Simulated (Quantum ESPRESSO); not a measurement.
**Angle-resolved view of monolayer T-HfS2, strain -2 %**

Wanted: the bands by layer, the work function or ionisation potential, and valence spectra of monolayer T-HfS2, strain -2 %. Spin–orbit coupling is left out of the bands unless a step names it.

Main program and level: Quantum ESPRESSO 7.5; DFT, PBEsol, plane waves, ultrasoft GBRV pseudopotentials, scalar-relativistic.

### Step 1. The starting structure

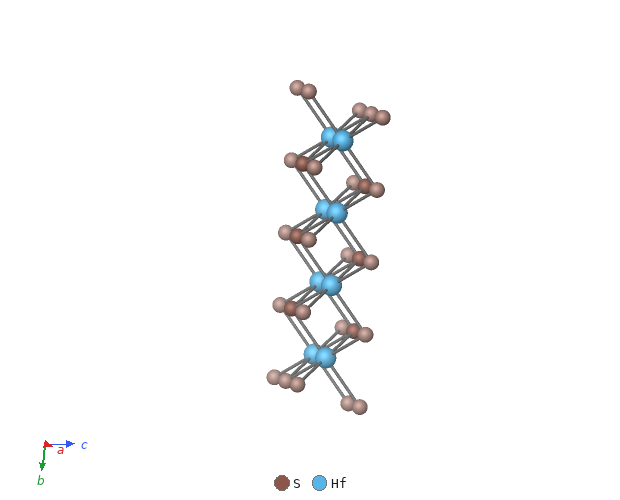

Start, viewed from the side, with the c axis across the page; sulfur brown, hafnium blue. 1×3×1 cells are drawn. Some periodic images of atoms are drawn too.

The cell holds 3 atoms: 2 S and 1 Hf. Cell: a = 3.567 Å, b = 3.567 Å, c = 17.859 Å, α = 90.0°, β = 90.0°, γ = 120.0°. It derives from HfS2. How the cell was made: sheets cut from a layered crystal; 1 sheet; biaxial strain (%): -2. Regions: L1, 1 atom (1 S); L2, 1 atom (1 Hf); L3, 1 atom (1 S). Vacuum lies along c.

### Step 2. Relaxing the atoms

The cut or typed positions aren't at rest, and spectra shift with geometry, so the relaxation comes first. A dispersion term is on.

Input file relax.in:

```
&control
  calculation = 'relax'
  prefix = 'pes'
  outdir = './tmp'
  pseudo_dir = './pp'
  tprnfor = .true.
  nstep = 45
  forc_conv_thr = 0.00117
/
&system
  ibrav = 0
  nat = 3
  ntyp = 2
  ecutwfc = 40.0
  ecutrho = 200.0
  occupations = 'smearing'
  nbnd = 20
  smearing = 'fd'
  degauss = 0.00147
  vdw_corr = 'dft-d3'
  dftd3_version = 4
/
&electrons
  conv_thr = 1.8e-08
  mixing_beta = 0.3
  electron_maxstep = 120
  mixing_mode = 'local-TF'
/
&ions
/
ATOMIC_SPECIES
S 32.0600 s_pbesol_v1.4.uspp.F.UPF
Hf 178.4900 hf_pbesol_v1.uspp.F.UPF
CELL_PARAMETERS angstrom
 3.566870896 0.000000000 0.000000000
 -1.783435448 3.089000808 0.000000000
 0.000000000 0.000000000 17.858806214
ATOMIC_POSITIONS crystal
S 0.333333333 0.666666667 0.580039119
Hf 0.000000000 0.000000000 0.500000000
S 0.666666667 0.333333333 0.419960881
K_POINTS automatic
6 6 1 0 0 0
```

Command:

```console
> OMP_NUM_THREADS=1 mpirun -n 4 pw.x -nk 4 -in relax.in > relax.out
```

Log:

```text
Program PWSCF v.7.5 starts

     This program is part of the open-source Quantum ESPRESSO suite
     for quantum simulation of materials; please cite
         "P. Giannozzi et al., J. Phys.:Condens. Matter 21 395502 (2009);
         "P. Giannozzi et al., J. Phys.:Condens. Matter 29 465901 (2017);
         "P. Giannozzi et al., J. Chem. Phys. 152 154105 (2020);
          URL
     in publications or presentations arising from this work. More details at

     Parallel version (MPI & OpenMP), running on       4 processor cores
     Number of MPI processes:                 4
     Threads/MPI process:                     1

     MPI processes distributed on     1 nodes
     90155 MiB available memory on the printing compute node when the environment starts

     Current dimensions of program PWSCF are:
     Max number of different atomic species (ntypx) = 10
     Max number of k-points (npk) =  40000
     Max angular momentum in pseudopotentials (lmaxx) =  4
     Message from routine setup:
     using ibrav=0 with symmetry is DISCOURAGED, use correct ibrav instead

     K-points division:     npool     =       4
     Subspace diagonalization in iterative solution of the eigenvalue problem:
     a serial algorithm will be used

     G-vector sticks info
     --------------------
     sticks:   dense  smooth     PW     G-vecs:    dense   smooth      PW
     Sum         637     499    151                63511    45453    7557

     Using Slab Decomposition

     bravais-lattice index     =            0
     lattice parameter (alat)  =       6.7404  a.u.
     unit-cell volume          =    1327.8666 (a.u.)^3
     number of atoms/cell      =            3
     number of atomic types    =            2
     number of electrons       =        24.00
     number of Kohn-Sham states=           20
     kinetic-energy cutoff     =      40.0000  Ry
     charge density cutoff     =     200.0000  Ry
     scf convergence threshold =      1.8E-08
     mixing beta               =       0.3000
     number of iterations used =            8  local-TF  mixing
     energy convergence thresh.=      1.0E-04
     force convergence thresh. =      1.2E-03
     Exchange-correlation= SLA  PW   PSX  PSC
                           (   1   4  10   8   0   0   0)
     nstep                     =           45

     celldm(1)=   6.740409  celldm(2)=   0.000000  celldm(3)=   0.000000
     celldm(4)=   0.000000  celldm(5)=   0.000000  celldm(6)=   0.000000

     crystal axes: (cart. coord. in units of alat)
               a(1) = (   1.000000   0.000000   0.000000 )
               a(2) = (  -0.500000   0.866025   0.000000 )
               a(3) = (   0.000000   0.000000   5.006855 )

     reciprocal axes: (cart. coord. in units 2 pi/alat)
               b(1) = (  1.000000  0.577350 -0.000000 )
               b(2) = (  0.000000  1.154701  0.000000 )
               b(3) = (  0.000000 -0.000000  0.199726 )

     PseudoPot. # 1 for S  read from file:
     ./pp/s_pbesol_v1.4.uspp.F.UPF
     Pseudo is Ultrasoft + core correction, Zval =  6.0
     Generated by new atomic code, or converted to UPF format
     Using radial grid of  907 points,  6 beta functions with:
                l(1) =   0
                l(2) =   0
                l(3) =   1
                l(4) =   1
                l(5) =   2
                l(6) =   2
     Q(r) pseudized with  8 coefficients,  rinner =    1.300   1.300   1.300
                                                       1.300   1.300

     PseudoPot. # 2 for Hf read from file:
     ./pp/hf_pbesol_v1.uspp.F.UPF
     Pseudo is Ultrasoft + core correction, Zval = 12.0
     Generated by new atomic code, or converted to UPF format
     Using radial grid of  921 points,  8 beta functions with:
                l(1) =   0
                l(2) =   0
                l(3) =   0
                l(4) =   1
                l(5) =   1
                l(6) =   2
                l(7) =   2
                l(8) =   3
     Q(r) pseudized with  6 coefficients,  rinner =    1.200   1.200   1.200
                                                       1.200   1.200   1.200
                                                       1.200

     atomic species   valence    mass     pseudopotential
     S                 6.00    32.06000     S ( 1.00)
     Hf               12.00   178.49000     Hf( 1.00)

     12 Sym. Ops., with inversion, found

   Cartesian axes

     site n.     atom                  positions (alat units)
         1        S      tau(   1) = (  -0.0000000   0.5773503   2.9041719  )
         2        Hf     tau(   2) = (   0.0000000   0.0000000   2.5034276  )
         3        S      tau(   3) = (   0.5000000   0.2886751   2.1026833  )

     --------------------------------------------
     DFT-D3 Dispersion Correction (3-body terms):
     --------------------------------------------
       Reference C6 values for interpolation:

         atom   Coordination number   C6
         S          0.000           268.01
         S          0.995           261.99
         S          1.990           251.62
         Hf         0.000          2882.48
         Hf         1.925          1560.77
         Hf         3.884           841.95

       Values used:

         atom   Coordination number  R0_AB[au]  C6      C8
         S          3.221            3.128    251.62  12327.25
         Hf         9.604            4.011    841.95 170130.07
         S          3.221            3.128    251.62  12327.25

         Molecular C6 ( Ry / a.u.^6 ) =      3680.30

     number of k points=     7  Fermi-Dirac smearing, width (Ry)=  0.0015
                       cart. coord. in units 2pi/alat
        k(    1) = (   0.0000000   0.0000000   0.0000000), wk =   0.0555556
        k(    2) = (   0.0000000   0.1924501   0.0000000), wk =   0.3333333
        k(    3) = (   0.0000000   0.3849002   0.0000000), wk =   0.3333333
        k(    4) = (   0.0000000  -0.5773503   0.0000000), wk =   0.1666667
        k(    5) = (   0.1666667   0.2886751   0.0000000), wk =   0.3333333
        k(    6) = (   0.1666667   0.4811252   0.0000000), wk =   0.6666667
        k(    7) = (   0.3333333   0.5773503   0.0000000), wk =   0.1111111

     Dense  grid:    63511 G-vectors     FFT dimensions: (  32,  32, 160)

     Smooth grid:    45453 G-vectors     FFT dimensions: (  27,  27, 135)

     Estimated max dynamical RAM per process >     148.52 MB

     Estimated total dynamical RAM >     547.55 MB

     Check: negative core charge=   -0.000015

     Initial potential from superposition of free atoms

     starting charge      21.9999, renormalised to      24.0000

[...]
4.3144   6.2541   7.3341   7.5977

     the Fermi energy is    -1.1393 ev

!    total energy              =    -206.94728420 Ry
     estimated scf accuracy    <          3.3E-11 Ry
     smearing contrib. (-TS)   =      -0.00000000 Ry
     internal energy E=F+TS    =    -206.94728420 Ry

     The total energy is F=E-TS. E is the sum of the following terms:
     one-electron contribution =    -644.51089339 Ry
     hartree contribution      =     322.28928398 Ry
     xc contribution           =     -92.05873800 Ry
     ewald contribution        =     207.37485088 Ry
     DFT-D3 Dispersion         =      -0.04178767 Ry

     convergence has been achieved in  11 iterations

     negative rho (up, down):  1.118E-01 0.000E+00

     Forces acting on atoms (cartesian axes, Ry/au):

     atom    1 type  1   force =    -0.00000000   -0.00000000    0.00011841
     atom    2 type  2   force =     0.00000000    0.00000000    0.00000000
     atom    3 type  1   force =     0.00000000   -0.00000000   -0.00011841

     Total force =     0.000167     Total SCF correction =     0.000011
     Energy error            =      1.1E-04 Ry
     Gradient error          =      1.2E-04 Ry/Bohr

     number of scf cycles    =   4
     number of bfgs steps    =   3

     energy             old  =    -206.9471757917 Ry
     energy             new  =    -206.9472841984 Ry

     CASE: energy            _new < energy            _old

     new trust radius        =       0.0004515230 bohr
     new conv_thr            =       0.0000000002 Ry

ATOMIC_POSITIONS (crystal)
S                0.3333333330        0.6666666670        0.5813909401
Hf              -0.0000000000       -0.0000000000        0.5000000000
S                0.6666666670        0.3333333330        0.4186090599

     XML data file
     NEW-OLD atomic charge density approx. for the potential

     Check: negative core charge=   -0.000015

     negative rho (up, down):  1.118E-01 0.000E+00

     total cpu time spent up to now is       41.8 secs

     per-process dynamical memory:    62.6 Mb

     Self-consistent Calculation

     iteration #  1     ecut=    40.00 Ry     beta= 0.30
     Davidson diagonalization with overlap
     ethr =  1.00E-06,  avg # of iterations =  2.0

     Threshold (ethr) on eigenvalues was too large:
     Diagonalizing with lowered threshold

     Davidson diagonalization with overlap
     ethr =  1.19E-10,  avg # of iterations =  5.1

     negative rho (up, down):  1.118E-01 0.000E+00

     total cpu time spent up to now is       43.3 secs

     total energy              =    -206.94728426 Ry
     estimated scf accuracy    <       0.00000005 Ry

     iteration #  2     ecut=    40.00 Ry     beta= 0.30
     Davidson diagonalization with overlap
     ethr =  1.89E-10,  avg # of iterations =  1.0

     negative rho (up, down):  1.118E-01 0.000E+00

     total cpu time spent up to now is       44.2 secs

     total energy              =    -206.94728425 Ry
     estimated scf accuracy    <       0.00000002 Ry

     iteration #  3     ecut=    40.00 Ry     beta= 0.30
     Davidson diagonalization with overlap
     ethr =  1.04E-10,  avg # of iterations =  2.0

     negative rho (up, down):  1.118E-01 0.000E+00

     total cpu time spent up to now is       45.1 secs

     total energy              =    -206.94728426 Ry
     estimated scf accuracy    <          8.3E-10 Ry

     iteration #  4     ecut=    40.00 Ry     beta= 0.30
     Davidson diagonalization with overlap
     ethr =  3.47E-12,  avg # of iterations =  2.0

     negative rho (up, down):  1.118E-01 0.000E+00

     total cpu time spent up to now is       46.0 secs

     total energy              =    -206.94728426 Ry
     estimated scf accuracy    <          2.7E-10 Ry

     iteration #  5     ecut=    40.00 Ry     beta= 0.30
     Davidson diagonalization with overlap
     ethr =  1.14E-12,  avg # of iterations =  2.0

     negative rho (up, down):  1.118E-01 0.000E+00

     total cpu time spent up to now is       46.6 secs

     End of self-consistent calculation

          k = 0.0000 0.0000 0.0000 (  5635 PWs)   bands (ev):

[...]
3.7990   3.9971   4.0658   4.0658

          k = 0.0000 0.1925 0.0000 (  5666 PWs)   bands (ev):

[...]
3.8337   3.9861   4.3638   4.7755

          k = 0.0000 0.3849 0.0000 (  5676 PWs)   bands (ev):

[...]
4.3486   4.8883   5.2280   5.8231

          k = 0.0000-0.5774 0.0000 (  5698 PWs)   bands (ev):

   -63.4902 -32.3136 -32.1560 -32.1287 -13.5574 -12.9813  -6.7234  -4.9132
    -4.2238  -4.2139  -3.1226  -2.7660  -0.6504   2.5684   2.6969   4.3962
     4.6231   4.6731   5.9616   6.5513

          k = 0.1667 0.2887 0.0000 (  5661 PWs)   bands (ev):

   -63.4934 -32.2137 -32.1748 -32.1199 -13.8791 -13.3124  -5.2965  -5.2837
    -4.6159  -3.9044  -3.3916  -2.3797   0.6099   0.8642   2.4853   3.3366
     3.9627   4.7204   5.3244   5.7858

          k = 0.1667 0.4811 0.0000 (  5680 PWs)   bands (ev):

   -63.4902 -32.2827 -32.1616 -32.1550 -13.4237 -13.1375  -6.1942  -5.2018
    -4.3015  -4.0284  -3.7882  -3.0610   0.3366   1.8300   2.5908   3.7928
     5.1985   5.5294   6.0558   6.4161

          k = 0.3333 0.5774 0.0000 (  5661 PWs)   bands (ev):

   -63.4891 -32.2399 -32.2399 -32.1502 -13.1701 -13.1701  -5.6183  -5.3509
    -5.3509  -3.7177  -3.7177  -3.6239   1.1110   1.9048   1.9048   4.3141
     4.3141   6.2529   7.3344   7.5973

     the Fermi energy is    -1.1397 ev

!    total energy              =    -206.94728426 Ry
     estimated scf accuracy    <          7.5E-11 Ry
     smearing contrib. (-TS)   =      -0.00000000 Ry
     internal energy E=F+TS    =    -206.94728426 Ry

     The total energy is F=E-TS. E is the sum of the following terms:
     one-electron contribution =    -644.46792255 Ry
     hartree contribution      =     322.26760361 Ry
     xc contribution           =     -92.05841922 Ry
     ewald contribution        =     207.35324018 Ry
     DFT-D3 Dispersion         =      -0.04178628 Ry

     convergence has been achieved in   5 iterations

     negative rho (up, down):  1.118E-01 0.000E+00

     Forces acting on atoms (cartesian axes, Ry/au):

     atom    1 type  1   force =     0.00000000    0.00000000    0.00000593
     atom    2 type  2   force =     0.00000000   -0.00000000    0.00000000
     atom    3 type  1   force =     0.00000000    0.00000000   -0.00000593

     Total force =     0.000008     Total SCF correction =     0.000007
     SCF correction compared to forces is large: reduce conv_thr to get better values
     Energy error            =      5.7E-08 Ry
     Gradient error          =      5.9E-06 Ry/Bohr

     bfgs converged in   5 scf cycles and   4 bfgs steps
     (criteria: energy <  1.0E-04 Ry, force <  1.2E-03 Ry/Bohr)

     End of BFGS Geometry Optimization

     Final energy             =    -206.9472842557 Ry

     File ./tmp/pes.bfgs deleted, as requested
Begin final coordinates

ATOMIC_POSITIONS (crystal)
S                0.3333333330        0.6666666670        0.5813909401
Hf              -0.0000000000       -0.0000000000        0.5000000000
S                0.6666666670        0.3333333330        0.4186090599
End final coordinates

     XML data file, charge density, pseudopotentials, collected wavefunctions

     Called by init_run:

     Called by electrons:

     Called by c_bands:

     Called by *egterg:

     Called by h_psi:
                                        0.00s GPU  (     370 calls)

     General routines

     Parallel routines

=------------------------------------------------------------------------------=
   JOB DONE.
=------------------------------------------------------------------------------=
Note: The following floating-point exceptions are signalling: IEEE_UNDERFLOW_FLAG
Note: The following floating-point exceptions are signalling: IEEE_UNDERFLOW_FLAG
Note: The following floating-point exceptions are signalling: IEEE_UNDERFLOW_FLAG
Note: The following floating-point exceptions are signalling: IEEE_UNDERFLOW_FLAG
```

Elapsed: 47 s, on 4 MPI ranks of Arm Neoverse V2, shared host.

Step by step:

```csv
step,energy less that of the first step (eV),largest force (eV/Å)
1,0.0000,0.3097
2,-0.0034,0.2272
3,-0.0060,0.1371
4,-0.0075,0.0030
5,-0.0075,0.0002
```

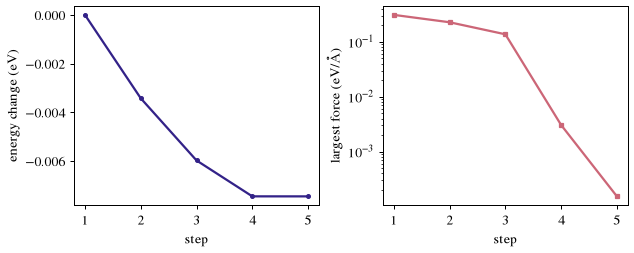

Energy and largest force along the relaxation.

The atoms that moved most (Å):

```csv
atom,dx,dy,dz,length
S3,0.000,0.000,-0.024,0.024
S1,0.000,0.000,0.024,0.024
```

The relaxed structure:

```cif
data_structure
_symmetry_space_group_name_H-M 'P 1'
_symmetry_Int_Tables_number 1
_cell_length_a 3.5669
_cell_length_b 3.5669
_cell_length_c 17.8588
_cell_angle_alpha 90.000
_cell_angle_beta 90.000
_cell_angle_gamma 120.000
_cell_volume 196.77
loop_
_atom_site_label
_atom_site_type_symbol
_atom_site_fract_x
_atom_site_fract_y
_atom_site_fract_z
_atom_site_occupancy
S1 S 0.33333 0.66667 0.58139 1
Hf2 Hf 0.00000 0.00000 0.50000 1
S3 S 0.66667 0.33333 0.41861 1
```

A gap read on the k-mesh alone can miss the band edges.

Numbers from this step:

| Item | Value |
| --- | --- |
| free energy | -2815.6612 eV |
| Fermi energy | -1.140 eV |
| gap on the k-mesh | 1.039 eV |

The relaxation ends 2.5 meV an atom lower, with a largest force of 1.5e-4 eV/Å.

(Continued in part 2 of 3.)

[Logs are printed without paths, hosts, clocks, repeated set-up lines and the standing remarks that a program may print on its own settings, such as how far it seeks lower states.]

[Hosts, paths, dates, database ids (printed as entryN), source tags and the programs' standing remarks are cut or masked in the printed files.]

[Maps of the electrostatic potential energy from the unnamed code leave out the sawtooth potential of an applied field or a dipole correction, so their vacuum need not be flat; work functions include it.]
